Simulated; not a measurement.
## Single-point calculation, with input and output: In₂Ni₃Se₂

In₂Ni₃Se₂ (7 atoms in the cell), computed with DFT r2SCAN, scalar-relativistic, plane waves, PAW, no spin polarisation.

The structure derives from a Materials Project entry.

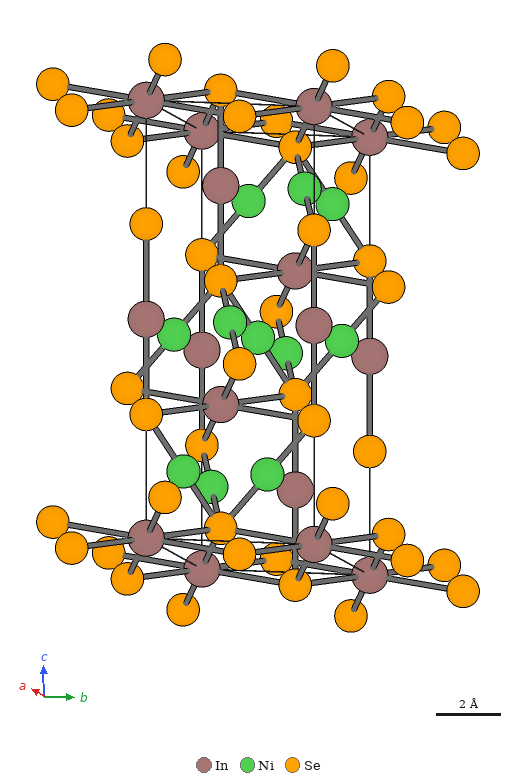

*The structure as given in the input (ball-and-stick view of the cell 3 times as large as that of the calculation, set on its symmetry axes, seen at an oblique angle; bonded neighbours outside the cell are drawn too).*

**Input file**
```yaml
crystal:
  lattice:
    - [2.7109239636, 1.5651526802, 4.7155579754]
    - [-2.7109239636, 1.5651526802, 4.7155579754]
    - [0.0, -3.1303053603, 4.7155579755]
  atoms:
    - { symbol: In, position: [0.0, 0.0, 0.0] }
    - { symbol: In, position: [0.5, 0.5, 0.5] }
    - { symbol: Ni, position: [0.0, 0.0, 0.5] }
    - { symbol: Ni, position: [0.0, 0.5, 0.0] }
    - { symbol: Ni, position: [0.5, 0.0, 0.0] }
    - { symbol: Se, position: [0.2825525025, 0.2825525025, 0.2825525025] }
    - { symbol: Se, position: [0.7174474975, 0.7174474975, 0.7174474975] }
basis:
  ecutwfc: 500
  ecutrho_ratio: 4
kpoints:
  mp_grid: { grid: [8, 8, 8] }
hamiltonian:
  xc: r2scan
scf:
  occupations: { method: gaussian, width: 0.05 }
output:
  forces: true
  stress: true
  eigenvalues: true
```

Hardware: 4 threads of Intel Xeon (Granite Rapids), 64 GiB of memory available, shared host.

Launch command:
```bash
dft run input.yaml --threads 4 --pin off --max-ram 10240MiB --backend cpu --events-out ev --progress --plain --runs-dir out
```

**The program's output**
```
Engine: dft, x86_64-unknown-linux-gnu
Pseudopotentials: kind: paw
Pseudopotential: In, paw, valence charge 13, recommended cutoff 500 eV (meta_gga), In.paw
Pseudopotential: Ni, paw, valence charge 18, recommended cutoff 500 eV (meta_gga), Ni.paw
Pseudopotential: Se, paw, valence charge 16, recommended cutoff 500 eV (meta_gga), Se.paw
Functional definition: r2SCAN
  parameter k0 = 0.174
  parameter k1 = 0.065
  parameter a1 = 4.9479
  exchange = r2scan_x(k0 = k0, k1 = k1, a1 = a1)
  correlation = r2scan_c
Crystal: 7 atoms, lattice volume = 120.049 Å³
Basis set: ecut = 500 eV, 3059 PW (Γ), exchange–correlation on 180×180×180 points (64 copies of the dense FFT grid, shifted against one another)
Bands: 68, of which v1, the nominal top of the filled ones, is band 56 counted from 1 (55 counted from 0)
Symmetry: 12 space group operations
Space group: R-3m (ITA 166), of the structure as read, at distance tolerance 4.9e-5 Å
k-points: 65 of 512
Non-local potential: In, projectors of the file, l = 0: 2, l = 1: 2, l = 2: 2, l = 3: 2
Non-local potential: Ni, projectors of the file, l = 0: 3, l = 1: 2, l = 2: 3, l = 3: 1
Non-local potential: Se, projectors of the file, l = 0: 2, l = 1: 2, l = 2: 3, l = 3: 1
PAW form: soft (Blöchl's): semilocal exchange-correlation on the pseudo side does not see the compensation charge
PAW frozen core: In, regenerated for the run's functional (the file was generated under x = pbe(κ = 0.804, μ = 0.2195149727645171), c = pbe(β = 0.06672455060314922))
PAW frozen core: Ni, regenerated for the run's functional (the file was generated under x = pbe(κ = 0.804, μ = 0.2195149727645171), c = pbe(β = 0.06672455060314922))
PAW frozen core: Se, regenerated for the run's functional (the file was generated under x = pbe(κ = 0.804, μ = 0.2195149727645171), c = pbe(β = 0.06672455060314922))
PAW one-centre angular grid: In, 590 points (default); XC on 289 of its mesh's 2783 points in the sphere
PAW one-centre angular grid: Ni, 590 points (default); XC on 160 Gauss nodes
PAW one-centre angular grid: Se, 590 points (default); XC on 160 Gauss nodes
Initial density: superposition of atomic densities (neutral atoms: chi_scale 0, normalization atom), corrected by the library's trained network
Initial wavefunctions: pseudopotential atomic-orbital guess
Functional: x = r2scan, c = r2scan; τ floored in thin density (d = 2e-4 eV/Å³)
SCF iter   1: F=—  HF=-39718.117801 eV  |F-HF|=—  |Δ(HF+E_count)|=         —  Δρ=2.33e-2  dr2=5.16e-1  dr2_τ=1.54e-1  ethr=1.77e-3  ⟨swp⟩=5.9  Hψ=16221  notcnv=0  defer=23
preconditioner: auto → Kerker (q_TF=auto, 2.697 Å⁻¹)  [metal: Δε(μ)=0.021 eV  Ē_g=12.035 eV  σ=0.050 eV  W_gap=0.23  n_scr=46 (ndim 8)  ℏωp=27.9 eV  f_vac=0.000  D(μ)=3.81/eV (n_scr^D=26)]
SCF iter   2: F=—  HF=-39718.347171 eV  |F-HF|=—  |Δ(HF+E_count)|=   2.29e-1  Δρ=2.02e-2  dr2=2.84e-1  dr2_τ=3.34e-3  ethr=4.61e-4  ⟨swp⟩=3.0  Hψ=9269  notcnv=0  defer=288
SCF iter   3: F=—  HF=-39718.310268 eV  |F-HF|=—  |Δ(HF+E_count)|=   3.69e-2  Δρ=8.55e-3  dr2=7.10e-2  dr2_τ=4.40e-4  ethr=2.54e-4  ⟨swp⟩=3.0  Hψ=5960  notcnv=0  defer=288
SCF iter   4: F=—  HF=-39718.303430 eV  |F-HF|=—  |Δ(HF+E_count)|=   6.84e-3  Δρ=1.75e-3  dr2=3.02e-3  dr2_τ=9.53e-5  ethr=6.34e-5  ⟨swp⟩=2.0  Hψ=5809  notcnv=0  defer=288
SCF iter   5: F=—  HF=-39718.303998 eV  |F-HF|=—  |Δ(HF+E_count)|=   5.68e-4  Δρ=1.06e-3  dr2=1.22e-3  dr2_τ=1.40e-5  ethr=2.70e-6  ⟨swp⟩=2.0  Hψ=7161  notcnv=0  defer=288
SCF iter   6: F=—  HF=-39718.304194 eV  |F-HF|=—  |Δ(HF+E_count)|=   1.96e-4  Δρ=3.56e-4  dr2=1.90e-4  dr2_τ=1.76e-6  ethr=1.09e-6  ⟨swp⟩=2.0  Hψ=5798  notcnv=0  defer=288
SCF iter   7: F=—  HF=-39718.304214 eV  |F-HF|=—  |Δ(HF+E_count)|=   2.03e-5  Δρ=4.89e-4  dr2=2.26e-4  dr2_τ=5.79e-7  ethr=1.69e-7  ⟨swp⟩=2.6  Hψ=7289  notcnv=0  defer=288
SCF iter   8: F=—  HF=-39718.304201 eV  |F-HF|=—  |Δ(HF+E_count)|=   1.34e-5  Δρ=3.48e-5  dr2=2.56e-6  dr2_τ=6.72e-8  ethr=1.69e-7  ⟨swp⟩=2.1  Hψ=5153  notcnv=0  defer=288
SCF iter   9: F=—  HF=-39718.304242 eV  |F-HF|=—  |Δ(HF+E_count)|=   4.13e-5  Δρ=5.20e-5  dr2=2.17e-6  dr2_τ=7.70e-9  ethr=2.29e-9  ⟨swp⟩=2.0  Hψ=7472  notcnv=0  defer=288
SCF iter  10: F=—  HF=-39718.304242 eV  |F-HF|=—  |Δ(HF+E_count)|=   5.65e-8  Δρ=1.11e-5  dr2=1.50e-7  dr2_τ=5.84e-10  ethr=1.93e-9  ⟨swp⟩=2.0  Hψ=5311  notcnv=0  defer=288
SCF iter  11: F=-39718.304242 eV  HF=-39718.304242 eV  |F-HF|=3.64e-11  |Δ(HF+E_count)|=  9.09e-10  Δρ=1.44e-6  dr2=3.85e-9  dr2_τ=4.71e-11  ethr=8.93e-11  ⟨swp⟩=9.3  Hψ=20808  notcnv=0
SCF 1 converged in 11 iterations: F = -39718.304242 eV  dr2 = 3.85e-9
  greatest PAW one-centre occupation: 1.002 electrons in one spin orbital (limit 2), on the Ni atom at site 2 (counted from 0), in its partial waves of l = 1
```

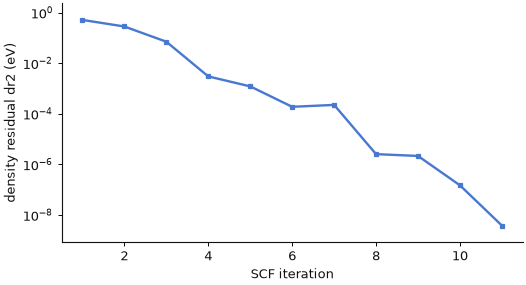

*Convergence of the self-consistent field: density residual dr2 against the SCF iteration.*

The residual falls almost steadily, with no more than small rises.

```
SCF converged after 11 iterations
Free energy (F): -39718.304242 eV
Harris-Foulkes:  -39718.304242 eV  (|F-HF|=3.64e-11)
Internal energy: -39718.299627 eV  (E = F + TS)
E sigma→0 (E₀):  -39718.301935 eV
Entropy (-TS):   -0.004615 eV (-0.659 meV/atom)
Fermi energy:    13.347210 eV
--- Per-component energies (eV) ---
  E_band       = -1811.709803
  E_kinetic    = 1578.965928
  E_local      = -20056.757101  (includes V_loc(G=0)·N_el)
  E_nonlocal   = 1483.650783
  E_hartree    = 8915.330553
  E_xc         = -835.776319
  E_vxc        = -776.622738  (∫ρ·V_xc dr)
  E_paw        = -17167.021828  (= ΣΔE_a)
  E_vpaw       = -1922.472626  (= ΣTr[D̂ρ^β])
  E_aug_tail   = 0.000321  (compensation charges beyond the density's cutoff)
  E_vtau       = 50.867042  (kinetic-family band-sum trace: ∫τ·v_τ [+ j·A + Jᵃ·Aᵃ] dr)
  E_ewald      = -13634.193308
  E_core_change = -2.498655  (= ΣΔE_core)
  E_smearing   = -0.004615  (= −TS)
  E_closure    = 0.000000  (closes the sum)
  Σ components = -39718.304242   (vs F -39718.304242, Δ=0.00e0)
--- Forces (eV/Å), atoms counted from 1 ---
  atom   1  In     0.00000000     0.00000000     0.00000000
  atom   2  In    -0.00000000     0.00000000    -0.00000000
  atom   3  Ni    -0.00000000     0.00000000     0.00000000
  atom   4  Ni    -0.00000000     0.00000000    -0.00000000
  atom   5  Ni     0.00000000     0.00000000    -0.00000000
  atom   6  Se    -0.00000000     0.00000000     0.00877915
  atom   7  Se     0.00000000    -0.00000000    -0.00877915
  max |Σ_I F_I| component: 2.31e-18 eV/Å
--- Stress (GPa, compression-positive) ---
       -0.094700       0.000000      -0.000000
        0.000000      -0.094700       0.000000
       -0.000000       0.000000       0.077793
  P = ⅓ Tr σ = -0.0372 GPa (-0.372 kbar)
--- Band table (eV; the first three rows and the last of 65) ---
  k-point 0: bands = ["-93.4576", "-93.4521", "-93.4521", "-52.7230", "-52.6933", "-52.6933", "-52.2671", "-52.2671", "-52.2583", "-52.2412", "-52.2213", "-52.2213", "-35.9434", "-35.9434", "-35.9414", "-35.9414", "-35.9303", "-35.9303", "-35.9295", "-35.9295", "-35.9204", "-35.9201", "-2.2627", "-2.0065", "-2.0065", "-1.9383", "-1.9383", "-1.8521", "-1.8303", "-1.7481", "-1.7481", "-1.7130", "-1.7130", "-0.5541", "6.4961", "7.2062", "7.6828", "7.6828", "8.6468", "9.0207", "9.7511", "9.7511", "10.6975", "10.6975", "10.9497", "11.2627", "11.2627", "11.4211", "11.7182", "11.7182", "11.8028", "11.8257", "11.8257", "12.1365", "12.1365", "12.7435", "12.9759", "12.9759", "13.6260", "13.9256", "17.1937", "17.1937", "18.7621", "18.7621", "18.9712", "22.0171", "23.8717", "23.8717"]
  k-point 1: bands = ["-93.4574", "-93.4522", "-93.4521", "-52.7220", "-52.6943", "-52.6933", "-52.2669", "-52.2661", "-52.2571", "-52.2420", "-52.2228", "-52.2216", "-35.9433", "-35.9433", "-35.9414", "-35.9414", "-35.9303", "-35.9303", "-35.9295", "-35.9295", "-35.9204", "-35.9201", "-2.2114", "-2.0198", "-2.0040", "-1.9358", "-1.9348", "-1.8435", "-1.8289", "-1.7507", "-1.7479", "-1.7157", "-1.7142", "-0.5821", "6.4247", "7.2197", "7.5601", "7.6992", "8.5331", "8.9904", "9.5563", "9.8703", "10.6825", "10.7094", "10.9421", "11.1606", "11.3061", "11.3122", "11.5325", "11.5773", "11.7852", "11.8342", "11.8810", "12.2306", "12.3009", "12.8745", "13.1592", "13.1634", "13.8713", "14.4242", "17.3266", "17.4552", "18.1722", "18.8444", "18.9715", "21.6720", "23.4842", "23.6045"]
  k-point 2: bands = ["-93.4569", "-93.4528", "-93.4521", "-52.7191", "-52.6969", "-52.6933", "-52.2666", "-52.2632", "-52.2538", "-52.2443", "-52.2268", "-52.2222", "-35.9431", "-35.9431", "-35.9416", "-35.9416", "-35.9303", "-35.9302", "-35.9296", "-35.9295", "-35.9204", "-35.9201", "-2.1158", "-2.0365", "-1.9980", "-1.9281", "-1.9260", "-1.8508", "-1.8025", "-1.7495", "-1.7301", "-1.7151", "-1.7003", "-0.6850", "6.2662", "7.1116", "7.3046", "7.7627", "8.6400", "8.8477", "9.1284", "9.9628", "10.6030", "10.7228", "10.7356", "10.9830", "11.2933", "11.3525", "11.4279", "11.6521", "11.7841", "11.8265", "11.9527", "12.2087", "12.5728", "13.0580", "13.3238", "13.7947", "14.4042", "15.6842", "17.1608", "17.4737", "17.8369", "19.1469", "19.1960", "21.2080", "22.7468", "22.9450"]
  k-point 64: bands = ["-93.4576", "-93.4520", "-93.4520", "-52.7230", "-52.6933", "-52.6933", "-52.2671", "-52.2671", "-52.2583", "-52.2412", "-52.2213", "-52.2213", "-35.9425", "-35.9425", "-35.9422", "-35.9422", "-35.9305", "-35.9305", "-35.9294", "-35.9294", "-35.9206", "-35.9199", "-2.0328", "-1.9937", "-1.9937", "-1.9861", "-1.8992", "-1.8992", "-1.7524", "-1.7524", "-1.7420", "-1.7420", "-1.3955", "-1.0536", "5.3656", "7.2560", "8.0091", "8.0091", "8.6122", "8.6122", "9.0015", "9.8157", "10.4925", "10.5838", "10.5838", "10.8425", "10.8425", "10.9756", "11.7009", "11.7009", "11.7915", "12.1168", "12.1168", "12.7427", "13.2607", "13.2607", "13.7586", "13.7586", "15.5168", "17.0837", "17.1916", "17.5186", "17.5186", "19.3018", "19.5784", "19.5784", "20.4988", "20.4988"]
```

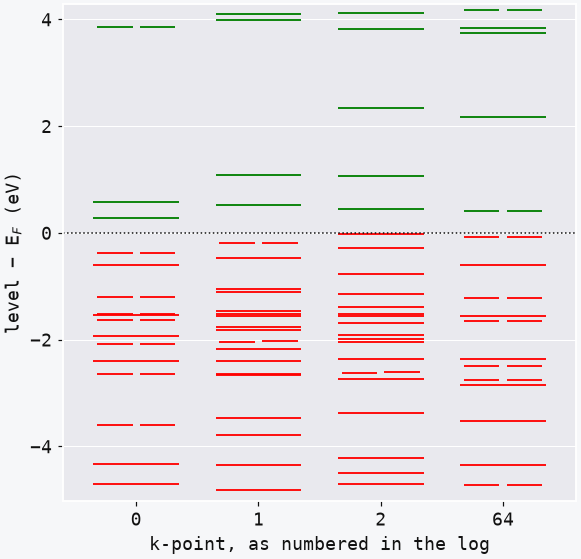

*Kohn–Sham levels near the Fermi level (dotted) at the few k-points that the log prints; levels within 0.02 eV of each other stand side by side.*

The system is metallic on the full mesh.

**Summary**

- outcome: converged
- space group (tolerance 0.01 Å): R-3m (166)
- electrons treated: 112
- free energy: −39718.3042 eV
- Fermi energy: 13.347 eV
- gap on the k-point mesh: none (metallic)
- pressure: −0.04 GPa
- largest force (length of the vector): 0.009 eV/Å
- wall time: 9.7 s (CPU time 35 s)
- peak memory: 1.2 GiB

The run has no spin polarisation, so a magnetic state may lie lower.
